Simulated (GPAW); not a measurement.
# Core-hole calculation of the F K edge in BaF2 (Frankdicksonite, Fm-3m), part 2 of 3

Aim: the dependence of the F K near-edge features of BaF2 (Frankdicksonite, Fm-3m) on volume.

GPAW 26.7.0; X-ray absorption from dipole matrix elements to empty bands, plane-wave PAW LDA.

So far. Step 2 (The field without a hole): The mesh shows a gap of 6.42 eV, so the hole is first treated in a charged cell, without the excited electron.

### 4. Spectrum with FCH, F atom 2

The holes are 6.2 Å apart. In GPAW the data set carries the hole's charge, so charge=0 means a charged cell and charge=-1 a neutral one. The excited electron is left out and a uniform background balances the charge. After the field has converged, empty bands are computed with the density fixed and the dipole matrix elements are summed.

The absorber has 4 Ba at 2.68 Å (tetrahedral, site symmetry -43m).

Input file xas.py:

```python
import numpy as np
from ase import Atoms
from ase.parallel import parprint, paropen
from gpaw import GPAW, PW, FermiDirac, Mixer, MixerDif, setup_paths
from gpaw.test import gen
setup_paths.insert(0, '.')
gen('F', name='fch1s', xcname='LDA', corehole=(1, 0, 1), write_xml=True)
from gpaw.mpi import world
world.barrier()

atoms = Atoms('Ba4F8',
    cell=[[0, -6.2001, 0],
     [-6.2001, 0, 0],
     [0, 0, -6.2001]],
    scaled_positions=[[0, 0, 0],
     [0.5, 0, 0.5],
     [0, 0.5, 0.5],
     [0.5, 0.5, 0],
     [0.25, 0.25, 0.25],
     [0.75, 0.25, 0.75],
     [0.25, 0.75, 0.75],
     [0.75, 0.75, 0.25],
     [0.75, 0.75, 0.75],
     [0.25, 0.75, 0.25],
     [0.75, 0.25, 0.25],
     [0.25, 0.25, 0.75]],
    pbc=True)
atoms.calc = calc = GPAW(legacy_gpaw=True, mode=PW(500), xc='LDA', setups={4: 'fch1s'},
    kpts={'size': (3, 3, 3), 'gamma': True}, occupations=FermiDirac(0.02),
    charge=0, mixer=Mixer(0.1, 5, 50), maxiter=150,
    convergence={'density': 0.0001}, txt='scf.txt')
energy = atoms.get_potential_energy() + calc.get_reference_energy()
ef = calc.get_fermi_level()
out = dict(energy=energy, fermi=ef, forces=atoms.get_forces().tolist())
parprint(f'all-electron energy {energy:.4f} eV, Fermi level {ef:.4f} eV')
ev = np.array([[calc.get_eigenvalues(k, s) for k in range(len(calc.get_ibz_k_points()))] for s in range(calc.get_number_of_spins())])
out['homo'], out['lumo'], out['counts'] = ev[ev < ef].max(), ev[ev > ef].min(), sorted(set((ev < ef).sum((0, 2)).tolist()))
out['filled'] = (ev[:, 0] < ef).sum(1).tolist()

from ase.units import Ha
from gpaw.xas import dipole_matrix_elements
nb = int(calc.get_number_of_electrons() / 2) + 144
top, nb = nb, nb + 8 + nb // 12
nscf = calc.fixed_density(kpts={'size': (4, 4, 4), 'gamma': True}, nbands=nb,
    convergence={'bands': top, 'eigenstates': 1e-5}, maxiter=60, txt='nscf.txt')
cell = atoms.cell.array
ops = [cell.T @ U.T @ np.linalg.inv(cell.T) for U in nscf.wfs.kd.symmetry.op_scc]
filled = [48]  # bands filled in the ground state, by spin
E = np.arange(-6, 34, 0.1)
fwhm = np.interp(E, [4, 25], [0.9, 3.5])
Y, X, zero, highest = 0, 0, 1e9, 1e9
for spin in range(nscf.get_number_of_spins()):
    wfs = nscf.wfs
    A = dipole_matrix_elements(wfs.setups[4])
    eps = np.zeros((wfs.kd.nibzkpts, nb))
    d = np.zeros((3, A.shape[1], wfs.kd.nibzkpts, nb), complex)
    for kpt in wfs.kpt_u:
        if kpt.s == spin and 4 in kpt.P_ani:
            eps[kpt.k] = kpt.eps_n * Ha
            d[:, :, kpt.k] = (kpt.weight * wfs.nspins / 2) ** 0.5 * np.inner(A, kpt.P_ani[4])
    world.sum(eps)
    world.sum(d)
    T = np.einsum('amkn,bmkn->abkn', d, d.conj()).real
    T = sum(np.einsum('ai,ijkn,bj->abkn', R, T, R) for R in ops) / len(ops)
    empty = np.ones_like(eps, bool) & (np.arange(nb) >= filled[spin])
    zero, highest = min(zero, eps[empty].min()), min(highest, eps[:, top - 1].min())
    lines = [(eps, T, empty)] if spin == 0 else lines + [(eps, T, empty)]
for eps, T, empty in lines:
    f = np.einsum('aakn->akn', T).reshape(3, -1)
    x = eps.ravel() - zero
    w = np.interp(x, E, fwhm) / 2.35482
    g = np.exp(-0.5 * ((E[:, None] - x) / w) ** 2) / (w * (2 * np.pi) ** 0.5)
    Y = Y + (f * empty.ravel()) @ g.T
    X = X + (f * ~empty.ravel()) @ g.T
out.update(E=E.round(2).tolist(), xas=Y.tolist(), xes=X.tolist(), zero=zero, valid=highest - zero, nk=len(eps), nb=nb)
for i in range(0, len(E), 10):
    parprint(f'{E[i]:7.2f}', *(f'{v:10.3e}' for v in Y[:, i]))
import json
with paropen('out.json', 'w') as f:
    json.dump(out, f)
```

The run is started by

```bash
$ OMP_NUM_THREADS=1 mpirun -n 2 gpaw python xas.py
```

Numbers of over 12 decimals in the logs are rounded to 6 here.

The program printed:

```text
Input parameters:
  convergence: {density: 0.0001}
  kpts: {gamma: True,
         size: (3, 3, 3)}
  maxiter: 150
  mixer: {backend: pulay,
          beta: 0.1,
          method: separate,
          nmaxold: 5,
          weight: 50}
  mode: {ecut: 500.0,
         name: pw}
  occupations: {fixmagmom: False,
                name: fermi-dirac,
                width: 0.02}
  setups: {4: fch1s}

Initialize ...

[... PAW data sets ...]

Reference energy: -905319.443654  # eV

Spin-paired calculation

[... convergence settings ...]
Symmetries present (total): 6
  [... symmetry matrices ...]

27 k-points: 3 x 3 x 3 Monkhorst-Pack grid
6 k-points in the irreducible part of the Brillouin zone
       k-points in crystal coordinates                weights
   0:     0.00000000    0.00000000    0.00000000          1/27
   1:     0.33333333    0.00000000   -0.33333333          6/27
   2:     0.33333333    0.00000000    0.00000000          6/27
   3:     0.33333333    0.33333333   -0.33333333          6/27
   4:     0.33333333    0.33333333    0.00000000          6/27
   5:     0.33333333    0.33333333    0.33333333          2/27

Wave functions: Plane wave expansion
  Cutoff energy: 500.000 eV
  Number of coefficients (min, max): 6031, 6078
  Pulay-stress correction: 0.000000 eV/Ang^3 (de/decut=0.000000)
  Using FFTW library
  Wavefunction extrapolation:
    Improved wavefunction reuse through dual PAW basis

Occupation numbers: Fermi-Dirac:
  width: 0.0200  # eV

Eigensolver
   Davidson(niter=2)

Densities:
  Coarse grid: 32*32*32 grid
  Fine grid: 64*64*64 grid
  Total Charge: 1.000000

Density mixing:
  Method: separate
  Backend: pulay
  Linear mixing parameter: 0.1
  old densities: 5
  Width of damping distribution: 1.1
  Damping of long wavelength oscillations: 50

[... Hamiltonian set-up ...]
Number of atoms: 12
Number of atomic orbitals: 52
Number of bands in calculation: 52
Number of valence electrons: 96
Bands to converge: occupied

... initialized

Initializing position-dependent things.

Density initialized from atomic densities
Creating initial wave functions:
  52 bands from LCAO basis set

                     Ba
            Ba

         F      F
       F     BaF
                   Ba

         F      F
       F       F

Atomic positions and initial magnetic moments

Positions:
   0 Ba     0.000000    0.000000    0.000000    ( 0.0000,  0.0000,  0.0000)
   1 Ba     0.000000   -3.100050   -3.100050    ( 0.0000,  0.0000,  0.0000)
   2 Ba    -3.100050    0.000000   -3.100050    ( 0.0000,  0.0000,  0.0000)
   3 Ba    -3.100050   -3.100050    0.000000    ( 0.0000,  0.0000,  0.0000)
   4 F     -1.550025   -1.550025   -1.550025    ( 0.0000,  0.0000,  0.0000)
   5 F     -1.550025   -4.650075   -4.650075    ( 0.0000,  0.0000,  0.0000)
   6 F     -4.650075   -1.550025   -4.650075    ( 0.0000,  0.0000,  0.0000)
   7 F     -4.650075   -4.650075   -1.550025    ( 0.0000,  0.0000,  0.0000)
   8 F     -4.650075   -4.650075   -4.650075    ( 0.0000,  0.0000,  0.0000)
   9 F     -4.650075   -1.550025   -1.550025    ( 0.0000,  0.0000,  0.0000)
  10 F     -1.550025   -4.650075   -1.550025    ( 0.0000,  0.0000,  0.0000)
  11 F     -1.550025   -1.550025   -4.650075    ( 0.0000,  0.0000,  0.0000)

Unit cell:
           periodic     x           y           z      points  spacing
  1. axis:    yes    0.000000   -6.200100    0.000000    32     0.1938
  2. axis:    yes   -6.200100    0.000000    0.000000    32     0.1938
  3. axis:    yes    0.000000    0.000000   -6.200100    32     0.1938

  Lengths:   6.200100   6.200100   6.200100
  Angles:   90.000000  90.000000  90.000000

Effective grid spacing dv^(1/3) = 0.1938

iter:   1  -102.326217
iter:   2   -98.873481   -0.89  -1.07
iter:   3   -94.638129   -0.36  -1.16
iter:   4   -94.379181   -1.49  -1.40
iter:   5   -94.376546   -1.37  -1.59
iter:   6   -94.361101c  -1.56  -2.01
iter:   7   -94.233420   -2.24  -2.05
iter:   8   -94.237084   -3.06  -2.79
iter:   9   -94.236456c  -2.63  -2.68
iter:  10   -94.230929c  -3.84  -2.74
iter:  11   -94.231762c  -3.46  -3.22
iter:  12   -94.230813c  -4.22  -3.11
iter:  13   -94.230833c  -4.88  -3.50
iter:  14   -94.230794c  -6.24  -3.60
iter:  15   -94.230782c  -5.61  -3.88
iter:  16   -94.230773c  -6.18  -4.09c
iter:  17   -94.230774c  -7.27  -4.19c
iter:  18   -94.230774c  -7.71c -4.30c

Converged after 18 iterations.

Dipole moment: (0.731855, 0.731855, 0.731855) |e|*Ang

Energy contributions relative to reference atoms: (reference = -905319.443654)

Kinetic:        +50.095151
Potential:      -69.669041
External:        +0.000000
XC:             -76.283739
Entropy (-ST):   -0.000000
Local:           +1.626855
SIC:             +0.000000
--------------------------
Free energy:    -94.230774
Extrapolated:   -94.230774

Showing only first 2 kpts
 Kpt  Band  Eigenvalues  Occupancy
  0    46      1.73089    2.00000
  0    47      1.73089    2.00000
  0    48      7.71623    0.00000
  0    49      8.42831    0.00000

  1    46      1.70853    2.00000
  1    47      1.83314    2.00000
  1    48      8.85724    0.00000
[...]
Fermi level: 3.63708

Gap: 5.883 eV
Transition (v -> c):
  (s=0, k=1, n=47, [0.33, 0.00, -0.33]) -> (s=0, k=0, n=48, [0.00, 0.00, 0.00])
Direct/indirect transitions are different
Direct gap: 5.985 eV
Transition at: (s=0, k=0, n=47, [0.00, 0.00, 0.00])

Forces in eV/Ang:
  0 Ba    1.04497    1.04497    1.04497
  1 Ba    1.04497   -1.04497   -1.04497
  2 Ba   -1.04497    1.04497   -1.04497
  3 Ba   -1.04497   -1.04497    1.04497
  4 F    -0.00000   -0.00000   -0.00000
  5 F     0.00000    0.00000    0.00000
  6 F     0.00000    0.00000    0.00000
  7 F     0.00000    0.00000    0.00000
  8 F    -0.00000   -0.00000   -0.00000
  9 F    -0.00000   -0.00000   -0.00000
 10 F    -0.00000   -0.00000   -0.00000
 11 F    -0.00000   -0.00000   -0.00000
Scalar-relativistic atomic LDA calculation for F (Fluorine, Z=9)
Core hole in 1s state (1s occupation: 1.0)
300 radial gridpoints.
|------------------------------------------------|
|------------------------------------------------|
[... the atom generator's iteration count ...]

Energy contributions:
-------------------------
Kinetic:      +73.074518
XC:            -7.529720
Potential:   -138.883139
-------------------------
Total:        -73.338341

state      eigenvalue         ekin         rmax
-----------------------------------------------
1s^1.0 :   -27.508849    38.870947        0.112
2s^2.0 :    -1.877741     5.094802        0.712
2p^5.0 :    -1.212468     4.802793        0.605
-----------------------------------------------
(units: Bohr and Hartree)

Generating PAW setup
Kinetic energy of the core from tauc = 38.910803
Cutoffs:
rc(s)=1.200
rc(p)=1.200
rc(d)=1.200
rc(vbar)=1.080
rc(comp)=1.200
rc(nct)=1.200

Kinetic energy of the core states: 38.870947
Charge: 1.0
Core electrons: 1.0
Valence electrons: 7.0
Pseudo-core charge: 0.000102
Shape function alpha=6.944
Pseudo-electron charge 5.398325
state    eigenvalue         norm
--------------------------------
2s(2) :    -1.877741     1.039630
*s    :    -0.877741
2p(5) :    -1.212468     0.663793
*p    :    -0.212468
*d    :     0.000000
--------------------------------

Diagonalizing with gridspacing h=0.050

state   all-electron     PAW
-------------------------------
2s:      -1.877741    -1.879888
2p:      -1.212468    -1.215269
*d:                   -0.058611
*f:                   -0.013370
-------------------------------
all-electron energy -905413.6744 eV, Fermi level 3.6371 eV
[...]
31.00  3.743e-05  3.743e-05  3.743e-05
  32.00  3.071e-05  3.071e-05  3.071e-05
  33.00  2.532e-05  2.532e-05  2.532e-05
```

Elapsed: 3.9 min, on 2 MPI ranks of Arm Neoverse V1, shared host; peak memory 0.5 GiB; 7.8 min of CPU time.

The F K spectrum, F atom 2, full core hole (charged cell) (energy from the lowest empty level; intensity scaled to a mean of 1 over the first 20 eV):

```
E (eV)  intensity
  -2.0       0.00
  -0.5       0.00
   1.0       1.61
   2.5       0.79
   4.0       1.60
   5.5       0.87
   7.0       0.73
   8.5       0.71
  10.0       0.76
  11.5       0.68
  13.0       0.69
  14.5       1.01
  16.0       1.01
  17.5       1.17
  19.0       1.13
  20.5       0.69
  22.0       0.63
  23.5       0.93
  25.0       1.14
  26.5       1.01
  28.0       1.01
  29.5       1.21
  31.0       1.11
```

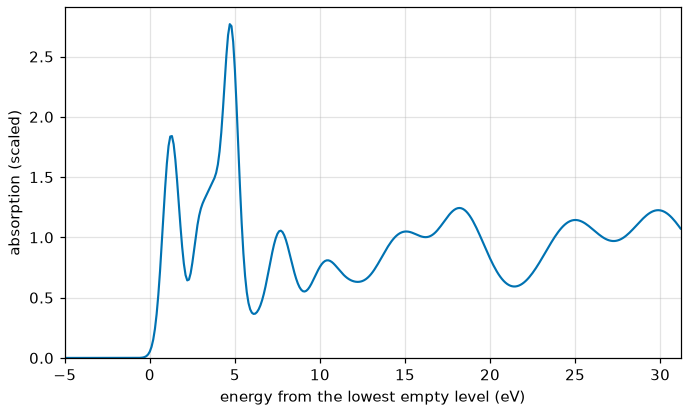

The F K edge, F atom 2, full core hole (charged cell): main maxima at 1.3, 4.7 and 18.2 eV.

Main maxima below 24 eV (height): 1.3 eV (1.84), 4.7 eV (2.77), 7.7 eV (1.06), 10.4 eV (0.81) and 18.2 eV (1.24). A K edge sees empty p states on the absorber.

The hole costs E(hole) − E(ground) = 682.33 eV, and the lowest empty level of the hole cell on the spectrum's mesh lies at 7.72 eV, which puts the zero at 690.04 eV. One term is added: -9.89 eV, since the hole is spin-paired here and a spin-polarised one costs that much less in the free atom (computed apart). The photon energy is then 680.15 eV. The functional and the charged cell's background leave an error in such absolute values: in the free atom LDA prices this hole 4.7 eV below PBE (computed apart), and PBE is itself good to a few eV.

### 5. Reference energy of the supercell

The cell changes for the next run, so it gets a reference energy of its own.

The cell differs from the one that the last finished run ended in (a 6.200 → 6.137 Å, b 6.200 → 6.137 Å, c 6.200 → 6.137 Å).

Input file scf.py:

```python
import numpy as np
from ase import Atoms
from ase.parallel import parprint, paropen
from gpaw import GPAW, PW, FermiDirac, Mixer, MixerDif, setup_paths
from gpaw.test import gen
setup_paths.insert(0, '.')
gen('F', name='nch1s', xcname='LDA', corehole=(1, 0, 0), write_xml=True)
from gpaw.mpi import world
world.barrier()

atoms = Atoms('Ba4F8',
    cell=[[0, -6.13746845, 0],
     [-6.13746845, 0, 0],
     [0, 0, -6.13746845]],
    scaled_positions=[[0, 0, 0],
     [0.5, 0, 0.5],
     [0, 0.5, 0.5],
     [0.5, 0.5, 0],
     [0.25, 0.25, 0.25],
     [0.75, 0.25, 0.75],
     [0.25, 0.75, 0.75],
     [0.75, 0.75, 0.25],
     [0.75, 0.75, 0.75],
     [0.25, 0.75, 0.25],
     [0.75, 0.25, 0.25],
     [0.25, 0.25, 0.75]],
    pbc=True)
atoms.calc = calc = GPAW(legacy_gpaw=True, mode=PW(500), xc='LDA', setups={4: 'nch1s'},
    kpts={'size': (3, 3, 3), 'gamma': True}, occupations=FermiDirac(0.02),
    charge=0, mixer=Mixer(0.1, 5, 50), maxiter=150,
    convergence={'density': 0.0001}, txt='scf.txt')
energy = atoms.get_potential_energy() + calc.get_reference_energy()
ef = calc.get_fermi_level()
out = dict(energy=energy, fermi=ef, forces=atoms.get_forces().tolist())
parprint(f'all-electron energy {energy:.4f} eV, Fermi level {ef:.4f} eV')
ev = np.array([[calc.get_eigenvalues(k, s) for k in range(len(calc.get_ibz_k_points()))] for s in range(calc.get_number_of_spins())])
out['homo'], out['lumo'], out['counts'] = ev[ev < ef].max(), ev[ev > ef].min(), sorted(set((ev < ef).sum((0, 2)).tolist()))
out['filled'] = (ev[:, 0] < ef).sum(1).tolist()
import json
with paropen('out.json', 'w') as f:
    json.dump(out, f)
```

The run is started by

```bash
$ OMP_NUM_THREADS=1 mpirun -n 2 gpaw python scf.py
```

The program printed:

```text
Input parameters:
  convergence: {density: 0.0001}
  kpts: {gamma: True,
         size: (3, 3, 3)}
  maxiter: 150
  mixer: {backend: pulay,
          beta: 0.1,
          method: separate,
          nmaxold: 5,
          weight: 50}
  mode: {ecut: 500.0,
         name: pw}
  occupations: {fixmagmom: False,
                name: fermi-dirac,
                width: 0.02}
  setups: {4: nch1s}

Initialize ...

[...]
2s(2) :    -1.089490     1.062936
*s    :    -0.089490
2p(5) :    -0.415007     0.777410
*p    :     0.584993
*d    :     0.000000
--------------------------------

Diagonalizing with gridspacing h=0.050

state   all-electron     PAW
-------------------------------
2s:      -1.089490    -1.091166
2p:      -0.415007    -0.417133
*d:                    0.051257
*f:                    0.077758
-------------------------------
all-electron energy -906096.1293 eV, Fermi level 3.8093 eV
[key lines of the parts left out:]
Converged after 27 iterations.
Dipole moment: (0.000000, 0.000000, 0.000000) |e|*Ang
Free energy:    -73.364780
Fermi level: 3.80928
```

Run time: 33 s. Hardware: 2 MPI ranks; peak memory 0.27 GiB.

Reference energy: -906096.129 eV with the cores included.

### 6. Spectrum with FCH, F atom 2

Shorter bonds are expected to push antibonding states and scattering resonances up, and longer ones down; the cell is scaled to test that.

Changed against the first core-hole run: volume scale from 1 to 0.97.

Edit xas.py of step 4 so:

```diff
@@ -11,5 +11,5 @@
 atoms = Atoms('Ba4F8',
-    cell=[[0, -6.2001, 0],
-     [-6.2001, 0, 0],
-     [0, 0, -6.2001]],
+    cell=[[0, -6.13746845, 0],
+     [-6.13746845, 0, 0],
+     [0, 0, -6.13746845]],
     scaled_positions=[[0, 0, 0],
@@ -41,3 +41,3 @@
 from gpaw.xas import dipole_matrix_elements
-nb = int(calc.get_number_of_electrons() / 2) + 144
+nb = int(calc.get_number_of_electrons() / 2) + 140
 top, nb = nb, nb + 8 + nb // 12
```

The run is started by

```bash
$ OMP_NUM_THREADS=1 mpirun -n 2 gpaw python xas.py
```

The program printed:

```text
Input parameters:
  convergence: {density: 0.0001}
  kpts: {gamma: True,
         size: (3, 3, 3)}
  maxiter: 150
  mixer: {backend: pulay,
          beta: 0.1,
          method: separate,
          nmaxold: 5,
          weight: 50}
  mode: {ecut: 500.0,
         name: pw}
  occupations: {fixmagmom: False,
                name: fermi-dirac,
                width: 0.02}
  setups: {4: fch1s}

Initialize ...

[...]
*p    :    -0.212468
*d    :     0.000000
--------------------------------

Diagonalizing with gridspacing h=0.050

state   all-electron     PAW
-------------------------------
2s:      -1.877741    -1.879888
2p:      -1.212468    -1.215269
*d:                   -0.058611
*f:                   -0.013370
-------------------------------
all-electron energy -905414.0347 eV, Fermi level 3.9635 eV
[...]
32.00  3.508e-05  3.508e-05  3.508e-05
  33.00  2.846e-05  2.846e-05  2.846e-05
[key lines of the parts left out:]
Converged after 18 iterations.
Dipole moment: (0.712582, 0.712582, 0.712582) |e|*Ang
Free energy:    -94.591066
Fermi level: 3.96346
```

Wall time 4.1 min (2 MPI ranks); peak memory 0.49 GiB.

```
E (eV)  first run  this run
  -2.0       0.00      0.00
  -1.0       0.00      0.00
   0.0       0.05      0.08
   1.0       1.61      1.69
   2.0       0.78      0.69
   3.0       1.24      1.22
   4.0       1.60      1.52
   5.0       2.39      2.67
   6.0       0.37      0.41
   7.0       0.73      0.62
   8.0       0.98      1.05
   9.0       0.55      0.58
  10.0       0.76      0.70
  11.0       0.75      0.77
  12.0       0.64      0.63
  13.0       0.69      0.65
  14.0       0.92      0.87
  15.0       1.05      1.03
  16.0       1.01      1.02
  17.0       1.07      1.03
  18.0       1.24      1.21
  19.0       1.13      1.21
  20.0       0.83      0.93
  21.0       0.61      0.65
  22.0       0.63      0.59
  23.0       0.81      0.71
  24.0       1.04      0.94
  25.0       1.14      1.11
  26.0       1.07      1.10
  27.0       0.98      0.99
  28.0       1.01      0.95
  29.0       1.16      1.06
  30.0       1.22      1.21
  31.0       1.11      1.20
```

Against the first run the r.m.s. difference is 8 %. The highest intensity below 16 eV goes from 4.7 eV (2.77) to 4.8 eV (2.82).

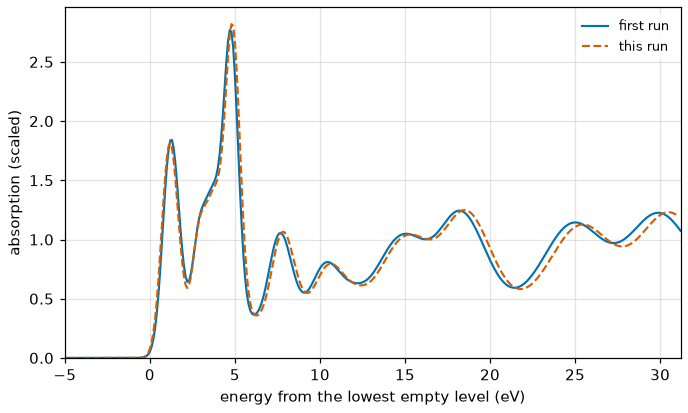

The effect of the change (volume scale from 1 to 0.97).

The photon energy of the zero moves by +0.15 eV.

### 7. Reference energy of the supercell

The cell changes for the next run, so it gets a reference energy of its own.

The cell differs from the one that the last finished run ended in (a 6.137 → 6.261 Å, b 6.137 → 6.261 Å, c 6.137 → 6.261 Å).

Edit scf.py of step 5 so:

```diff
@@ -11,5 +11,5 @@
 atoms = Atoms('Ba4F8',
-    cell=[[0, -6.13746845, 0],
-     [-6.13746845, 0, 0],
-     [0, 0, -6.13746845]],
+    cell=[[0, -6.26149112, 0],
+     [-6.26149112, 0, 0],
+     [0, 0, -6.26149112]],
     scaled_positions=[[0, 0, 0],
```

The run is started by

```bash
$ OMP_NUM_THREADS=1 mpirun -n 2 gpaw python scf.py
```

The program printed:

```text
Input parameters:
  convergence: {density: 0.0001}
  kpts: {gamma: True,
         size: (3, 3, 3)}
  maxiter: 150
  mixer: {backend: pulay,
          beta: 0.1,
          method: separate,
          nmaxold: 5,
          weight: 50}
  mode: {ecut: 500.0,
         name: pw}
  occupations: {fixmagmom: False,
                name: fermi-dirac,
                width: 0.02}
  setups: {4: nch1s}

Initialize ...

[...]
2s(2) :    -1.089490     1.062936
*s    :    -0.089490
2p(5) :    -0.415007     0.777410
*p    :     0.584993
*d    :     0.000000
--------------------------------

Diagonalizing with gridspacing h=0.050

state   all-electron     PAW
-------------------------------
2s:      -1.089490    -1.091166
2p:      -0.415007    -0.417133
*d:                    0.051257
*f:                    0.077758
-------------------------------
all-electron energy -906095.8016 eV, Fermi level 3.1660 eV
[key lines of the parts left out:]
Converged after 21 iterations.
Dipole moment: (0.000000, 0.000000, 0.000000) |e|*Ang
Free energy:    -73.037060
Fermi level: 3.16601
```

Wall time 40 s (2 MPI ranks); peak memory 0.28 GiB.

Reference energy: -906095.802 eV with the cores included.

(Part 2 of 3 ends here.)

[Banner, clock and machine lines of the logs are left out without a mark of their own.]

[Logs are printed without paths, hosts, clocks, repeated set-up lines and the standing remarks that a program may print on its own settings, such as how far it seeks lower states.]

[Hosts, paths, dates, database ids (printed as entryN), source tags and the programs' standing remarks are cut or masked in the printed files.]

[Lists of maxima count a maximum above −3 eV only where it reaches 4 % of the highest in the window and stands out from its surroundings by 2 % of it (1.5 % where it reaches 55 %); shoulders and weaker maxima are passed over, and of the rest the first, up to two pre-edge ones and the few strongest are named.]
